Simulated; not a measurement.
# Where V_N puts its levels in the gap of GaN (F-43m), part 2 of 2

Wanted: the transition levels of a vacancy in GaN (F-43m), from a cell of 36 host atoms with 1 N taken out.

Place-levels on r2SCAN runs: charge-transition levels and formation energies with image-charge correction and potential alignment at the atomic sites; PAW set soft_1.

So far: Starting point; What was run first.

### Step 3. Placing the levels, r2SCAN

A charged cell interacts with its images and the background, and its potential has another zero than the host's. place-levels removes the first by a point-charge model, screened by the static dielectric constant since the ions have relaxed around the charge, and the second by comparing potentials at atoms far from the defect.

The host is a run of the defect-free crystal in the same cutoffs, grids and k-points, so that basis and sampling errors cancel in part in the differences. The host is run in a cell of 2 atoms on a matching mesh. Its band edges are searched through the zone by a band path, so the gap is smaller than, or equal to, that on the mesh. Chemical potentials are energies per atom of N (N2 molecule), run with the same functional and cutoff.

File levels.point.yaml:

```yaml
host:
  run: host.point.run
states: [qm1.point.run, q0_M1.point.run, qp1.point.run, qp2_M1.point.run, qp3.point.run, qp3_M2.point.run]
geometry_from:
  qm1.point.run: qm1.relax.run
  q0_M1.point.run: q0_M1.relax.run
  qp1.point.run: qp1.relax.run
  qp2_M1.point.run: qp2_M1.relax.run
  qp3.point.run: qp3.relax.run
  qp3_M2.point.run: qp3_M2.relax.run
  host.point.run: host.relax.run
chemical_potentials:
  "N":
    energy: -384.814403
    dataset: "<sha256 of the dataset>"
epsilon: 6.0
static_epsilon: 10.56
vertical:
  - { from: qm1.point.run, to: qm1.point_neutral.run }
  - { from: qp1.point.run, to: qp1.point_neutral.run }
  - { from: qp2_M1.point.run, to: qp2_M1.point_neutral.run }
  - { from: qp3.point.run, to: qp3.point_neutral.run }
  - { from: qp3_M2.point.run, to: qp3_M2.point_neutral.run }
```

Started as:

```console
dft place-levels levels.point.yaml -- --threads 4 --pin off --max-ram 7536MiB
```

Log:

```text
[... repeated set-up lines and file paths are left out, and long positions are rounded to six places ...]
(+3/+2) 0.141 eV beneath the valence edge (-0.626 eV without the band-filling correction), in the valence band
(+2/+1) 0.058 eV beneath the valence edge (-0.702 eV without the band-filling correction), in the valence band
(+1/0) 2.428 eV above the valence edge, in the conduction band
(0/-1) 2.667 eV above the valence edge (+2.675 eV without the band-filling correction), in the conduction band
formation energy of charge +3: +1.988 eV with the Fermi level at the valence edge
formation energy of charge +2: +1.848 eV with the Fermi level at the valence edge
formation energy of charge +1: +1.789 eV with the Fermi level at the valence edge
formation energy of charge 0: +4.217 eV with the Fermi level at the valence edge
formation energy of charge -1: +6.884 eV with the Fermi level at the valence edge
vertical -1 to 0: no energy, since no alignment is typed
  the change from vertical[0].from (qm1.point.run) to vertical[0].to (qm1.point_neutral.run): by its potential at epsilon 6 it stands at 0.616 0.420 0.415, with an rms radius of about 1.9 Å (0.9 1.2 1.1 Å across the planes of the cell's vectors); [...]
vertical +1 to 0: no energy, since no alignment is typed
  the change from vertical[1].from (qp1.point.run) to vertical[1].to (qp1.point_neutral.run): by its potential at epsilon 6 it stands at 0.605 0.421 0.420, with an rms radius of about 2.1 Å (0.8 1.4 1.4 Å across the planes of the cell's vectors); [...]
vertical +2 to 0: no energy, since no alignment is typed
  the change from vertical[2].from (qp2_M1.point.run) to vertical[2].to (qp2_M1.point_neutral.run): by its potential at epsilon 6 it stands at 0.608 0.412 0.412, with an rms radius of about 2.4 Å (1.0 1.6 1.6 Å across the planes of the cell's vectors); [...]
vertical +3 to 0: no energy, since no alignment is typed
  the change from vertical[3].from (qp3.point.run) to vertical[3].to (qp3.point_neutral.run): by its potential at epsilon 6 it stands at 0.610 0.409 0.410, with an rms radius of about 3.0 Å (1.2 2.0 2.0 Å across the planes of the cell's vectors); [...]
vertical +3 to 0: no energy, since no alignment is typed
  the change from vertical[4].from (qp3_M2.point.run) to vertical[4].to (qp3_M2.point_neutral.run): by its potential at epsilon 6 it stands at 0.606 0.410 0.409, with an rms radius of about 3.0 Å (1.2 1.9 1.9 Å across the planes of the cell's vectors); [...]
  edges by r2scan, gap 2.164 eV; the host is sampled to repeats of 16.83 Å
  the defect's cells are sampled to repeats of 16.83 Å, like sampling
  charge +3: -74815.3552 eV with its correction of +0.929 eV, at epsilon 10.56, aligned at sites: -0.4626 eV, mean over 31 atomic sites at or beyond 3.18 Å from the host's site at [0.6249, 0.4168, 0.4168] by the defect at [0.6250, 0.4167, 0.4167], with [...]
  charge +2: -74806.5305 eV with its correction of +0.377 eV, at epsilon 10.56, aligned at sites: -0.3263 eV, mean over 31 atomic sites at or beyond 3.18 Å from the host's site at [0.6249, 0.4168, 0.4168] by the defect at [0.6250, 0.4167, 0.4167], with [...]
  charge +1: -74797.7819 eV with its correction of +0.001 eV, at epsilon 10.56, aligned at sites: -0.2569 eV, mean over 31 atomic sites at or beyond 3.18 Å from the host's site at [0.6249, 0.4168, 0.4168] by the defect at [0.6250, 0.4167, 0.4167], with [...]
  charge 0: +0.000 eV for its dipole among its images, +0.000 omitted
  charge -1: -74773.7771 eV with its correction of +0.436 eV, at epsilon 10.56, aligned at sites: -0.1783 eV, mean over 31 atomic sites at or beyond 3.18 Å from the host's site at [0.6249, 0.4168, 0.4168] by the defect at [0.6250, 0.4167, 0.4167], with [...]
  charge +3: states[4] (qp3.point.run) stands 0.544 eV higher, with a moment of 0.00 μB against 2.00
  states[4] (qp3.point.run): levels filled in part (TS 0.002 eV): its energy is of no whole electron's
  of states[5] (qp3_M2.point.run): it parts from the run at its places by a charge that spreads by about 1.9 Å along one vector (1.3 Å or more is wide), by its potential at epsilon 6, taken for that of held ions (one typed too small widens it), where the cell [...]
  of states[3] (qp2_M1.point.run): it parts from the run at its places by a charge that spreads by about 1.6 Å along one vector (1.3 Å or more is wide), by its potential at epsilon 6, taken for that of held ions (one typed too small widens it), where the cell [...]
  of states[2] (qp1.point.run): it parts from the run at its places by a charge that spreads by about 1.4 Å along one vector (1.3 Å or more is wide), by its potential at epsilon 6, taken for that of held ions (one typed too small widens it), where the cell [...]
  of states[1] (q0_M1.point.run): stability_check_not_made
  of states[0] (qm1.point.run): a band-filling correction moves a carrier to the host's band edge, which changes its energy by -0.009 eV; [...]
  of states[4] (qp3.point.run): it parts from the run at its places by a charge that spreads by about 2 Å along one vector (1.3 Å or more is wide), by its potential at epsilon 6, taken for that of held ions (one typed too small widens it), where the cell does [...]
  of vertical[0].to (qm1.point_neutral.run): stability_check_not_made
  of vertical[1].from (qp1.point.run): its displacements don't fall off away from the defect: farther atoms stand 0.012 Å off the host's places. [...]
  of vertical[1].to (qp1.point_neutral.run): its displacements don't fall off away from the defect: farther atoms stand 0.012 Å off the host's places. [...]
  of vertical[2].from (qp2_M1.point.run): its displacements don't fall off away from the defect: farther atoms stand 0.019 Å off the host's places. [...]
  of vertical[2].to (qp2_M1.point_neutral.run): its displacements don't fall off away from the defect: farther atoms stand 0.019 Å off the host's places. [...]
  vertical[3].from (qp3.point.run): levels filled in part (TS 0.002 eV): its energy is of no whole electron's
  of vertical[3].from (qp3.point.run): its displacements don't fall off away from the defect: farther atoms stand 0.026 Å off the host's places. [...]
  of vertical[3].to (qp3.point_neutral.run): its displacements don't fall off away from the defect: farther atoms stand 0.026 Å off the host's places. [...]
  of vertical[4].from (qp3_M2.point.run): its moments are held at its close (magnetization.spin_locking), by a field of 0.259 eV a Bohr magneton, and its energy and levels are of the state that this holds: a run that lets them go can end lower; [...]
  of vertical[4].to (qp3_M2.point_neutral.run): its moments are held at its close (magnetization.spin_locking), by a field of 0.048 eV a Bohr magneton, and its energy and levels are of the state that this holds: a run that lets them go can end lower; [...]
```

The job ended after 0.61 s (4 threads of Arm Neoverse V1, shared host).

Levels between the charges placed, in eV above the valence top:

```
        gap (eV)  (+3/+2)  (+2/+1)  (+1/0)  (0/−1)
r2SCAN      2.16    -0.14    -0.06    2.43    2.67
```

Corrections by state:

```
charge  moment (μB)  image terms and alignment (eV)  band filling (eV)  ε used  over the lowest of its charge, as the program ranks them, band filling apart (eV)
    +3          2.0                           0.929             -1.129   10.56                                                                              0.000
    +2          1.0                           0.377             -0.644   10.56                                                                              0.000
    +1          0.0                           0.001                  -   10.56                                                                              0.000
     0          1.0                           0.000                  -       -                                                                              0.000
    −1          0.0                           0.436             -0.009   10.56                                                                              0.000
    +3          0.0                           0.941                  -   10.56                                                                              0.544
```

The charged structures listed were also run neutral, and place-levels reads from each pair, by the potential or the spins, how wide the charge is by which they differ; that can be the carrier of either run.

```
charge  rms radius (Å)  spread where it is widest against the cell (Å)  wide from (Å)  reading
    +3             3.0                                            1.93           1.35     wide
    +2             2.4                                            1.56           1.35     wide
    +1             2.1                                            1.39           1.35     wide
    −1             1.9                                            0.90           0.90   narrow
```

The neutral runs of these pairs need not share the spin of the lowest neutral state, and very wide values only mean spread over the cell.

From the program's caveats on the states, each cut to its opening words:

- charge +3 (2 μB): it parts from the run at its places by a charge that spreads by about 1.9 Å along one vector (1.3 Å or more is wide), by its potential at epsilon 6, taken for [...]
- charge +3 (2 μB): a band-filling correction moves a carrier to the host's band edge, which changes its energy by -1.129 eV
- charge +3 (2 μB): its alignment with the host at atomic sites is doubtful: the mean over the far sites moves by +0.1441 eV from their farther parts to their nearer, more than [...]
- charge +3 (2 μB): the host's ions (past the first shell or, of a walk that freed a part, those that it held) aren't shown at rest: they stand up to 0.022 Å off their sites, 0.23 [...]
- charge +3 (2 μB): its moments are held at its close (magnetization.spin_locking), by a field of 0.259 eV a Bohr magneton, and its energy and levels are of the state that this [...]
- charge +3 (2 μB), +2 (1 μB), 0 (1 μB): flagged: stability check not made
- charge +2 (1 μB): it parts from the run at its places by a charge that spreads by about 1.6 Å along one vector (1.3 Å or more is wide), by its potential at epsilon 6, taken for [...]
- charge +2 (1 μB): a band-filling correction moves a carrier to the host's band edge, which changes its energy by -0.644 eV
- charge +2 (1 μB): the host's ions (past the first shell or, of a walk that freed a part, those that it held) aren't shown at rest: they stand up to 0.027 Å off their sites, 0.37 [...]
- charge +2 (1 μB): its displacements don't fall off away from the defect: farther atoms stand 0.019 Å off the host's places
- charge +1: it parts from the run at its places by a charge that spreads by about 1.4 Å along one vector (1.3 Å or more is wide), by its potential at epsilon 6, taken for [...]
- charge +1: the host's ions (past the first shell or, of a walk that freed a part, those that it held) aren't shown at rest: they stand up to 0.025 Å off their sites, 0.78 [...]
- charge +1: its displacements don't fall off away from the defect: farther atoms stand 0.012 Å off the host's places
- charge −1: a band-filling correction moves a carrier to the host's band edge, which changes its energy by -0.009 eV

The host's formation energy from the elements is -0.650 eV per atom; it sets how far the chemical potentials can move.

Limit set by the element alone; other compounds of these elements are not counted. Chemical potentials from the elements' reference states: Ga 0.00 eV, N -1.30 eV. Formation energies (Ga-rich), with the Fermi level at the valence top and at the conduction bottom (gap 2.16 eV):

```
charge  at valence top (eV)  at conduction bottom (eV)  correction included (eV)
    +3                 0.69                       7.18                     -0.20
    +2                 0.55                       4.87                     -0.27
    +1                 0.49                       2.65                      0.00
     0                 2.92                       2.92                      0.00
    −1                 5.58                       3.42                      0.43
```

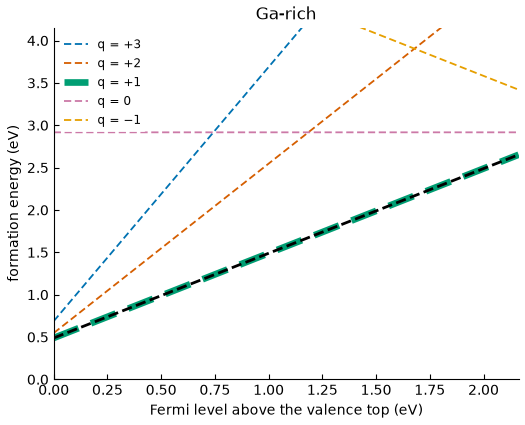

Formation energy against Fermi level; the thick line follows the lowest charge state.

Limit set by the element alone; other compounds of these elements are not counted. Chemical potentials from the elements' reference states: N 0.00 eV, Ga -1.30 eV. Formation energies (N-rich), with the Fermi level at the valence top and at the conduction bottom (gap 2.16 eV):

```
charge  at valence top (eV)  at conduction bottom (eV)  correction included (eV)
    +3                 1.99                       8.48                     -0.20
    +2                 1.85                       6.17                     -0.27
    +1                 1.79                       3.95                      0.00
     0                 4.22                       4.22                      0.00
    −1                 6.88                       4.72                      0.43
```

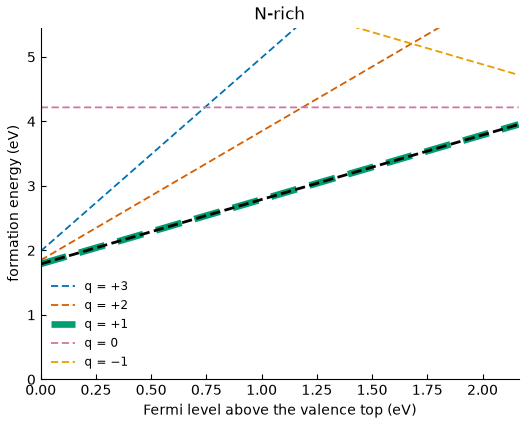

Formation energy against Fermi level; the thick line follows the lowest charge state.

Charge transition levels, in eV, zero at the valence-band top of the host:

```
     conduction bottom  valence top
V_N               2.16         0.00
```

```
       level  energy (eV)
V_N  (+3/+2)        -0.14
V_N  (+2/+1)        -0.06
V_N   (+1/0)         2.43
```

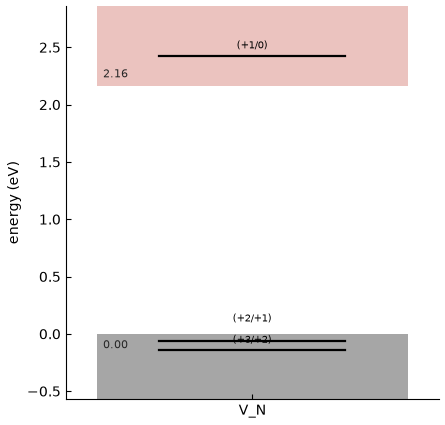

Charge transition levels. Shaded: valence and conduction bands.

### Step 4. Effect of the sampling

The relaxations' own energies give the levels at their sampling, for comparison.

File levels.relax_mesh.yaml:

```yaml
host:
  run: host.relax.run
states: [qm1.relax.run, q0_M1.relax.run, qp1.relax.run, qp2_M1.relax.run, qp3.relax.run, qp3_M2.relax.run]
chemical_potentials:
  "N":
    energy: -384.814403
    dataset: "<sha256 of the dataset>"
```

Started as:

```console
dft place-levels levels.relax_mesh.yaml -- --threads 4 --pin off --max-ram 7536MiB
```

Log:

```text
(+3/+2) 0.000 eV above the valence edge (-0.932 eV without the band-filling correction), 2.158 eV under the conduction edge; not on the lower envelope
[...]
(+1/0) 2.505 eV above the valence edge, in the conduction band
[...]
formation energy of charge +3: +1.219 eV with the Fermi level at the valence edge
formation energy of charge +2: +1.219 eV with the Fermi level at the valence edge
formation energy of charge +1: +1.174 eV with the Fermi level at the valence edge
formation energy of charge 0: +3.678 eV with the Fermi level at the valence edge
formation energy of charge -1: +6.315 eV with the Fermi level at the valence edge
  edges by r2scan, gap 2.158 eV; the host is sampled to repeats of 8.42 Å
[... the lines on each state left out ...]
```

It took 0.17 s on 4 threads.

Levels between neighbouring charges, in eV above the valence top:

```
                        gap (eV)  (+3/+2)  (+2/+1)  (+1/0)  (0/−1)
one point at (¼, ¼, ¼)      2.16     0.00    -0.05    2.50    2.64
  a 2×2×2 shifted mesh      2.16    -0.14    -0.06    2.43    2.67
```

Going from one point at (¼, ¼, ¼) to a 2×2×2 shifted mesh moves the levels that carry no band-filling term by up to 0.08 eV and formation energies against the elements by up to 0.77 eV; band-filling terms, which differ between samplings, are in these energies.

### Step 5. Summary of results

```json
{
 "gap of the host": "2.16 eV (r2SCAN)",
 "level (plus 3/plus 2)": "0.14 eV below the valence top (-0.63 eV above the valence top without the band-filling term)",
 "level (plus 2/plus 1)": "0.06 eV below the valence top (-0.70 eV above the valence top without the band-filling term)",
 "level (plus 1/0)": "2.43 eV above the valence top, past the conduction bottom",
 "level (0/minus 1)": "2.67 eV above the valence top, past the conduction bottom (2.68 eV above the valence top without the band-filling term)",
 "lowest of the charges placed, just above the valence top (0.02 eV)": "+1",
 "lowest of the charges placed, just below the conduction bottom (0.02 eV)": "+1",
 "lowest formation energy at mid-gap of the charges run, Ga-rich": "1.57 eV",
 "lowest formation energy at mid-gap of the charges run, N-rich": "2.87 eV"
}
```

In words: Of the charges placed (−1, 0, +1, +2 and +3), +1 is the lowest from 0.02 eV above the valence top to 0.02 eV below the conduction bottom, a gap of 2.16 eV. States placed: +3 at 2 μB and 0 μB; +2 at 1 μB; +1 at 0 μB; 0 at 1 μB; −1 at 0 μB. Other spin states or structures, where not listed, weren't placed. The program finds carriers beyond a band edge of the host and adds a band-filling term at charge +2 (-0.64 eV) and +3 (-1.13 eV); steps to such a charge show no bound level, and a defect level inside a band would be read the same way. Going from one point at (¼, ¼, ¼) to a 2×2×2 shifted mesh moves the levels that carry no band-filling term by up to 0.08 eV and formation energies against the elements by up to 0.77 eV; band-filling terms, which differ between samplings, are in these energies. The program doubts the alignment of potentials for at least one state, a sign that the cell is small. Limits: the images are only 6.4 Å apart; r2SCAN makes the gap too small and tends to spread out bound carriers; where a gas molecule sets a chemical potential or the host's formation energy, its binding is uncorrected; force components of up to 0.98 eV/Å remain in a run at the final settings.

[Logs are printed without paths, hosts, clocks, repeated set-up lines and the standing remarks that a program may print on its own settings, such as how far it seeks lower states.]

[Hosts, paths, dates, database ids (printed as entryN), source tags and the programs' standing remarks are cut or masked in the printed files.]

[Where a table of states has a column of steps, it counts the stored structures, which are thinned; the runs took as many ionic steps or more.]

[A defect's name tells the site on which it was built; relaxed atoms can leave that site.]

[For some hosts the program warned that the k-mesh of the response run may be too coarse for force constants and the static dielectric constant; such warnings are not shown here.]
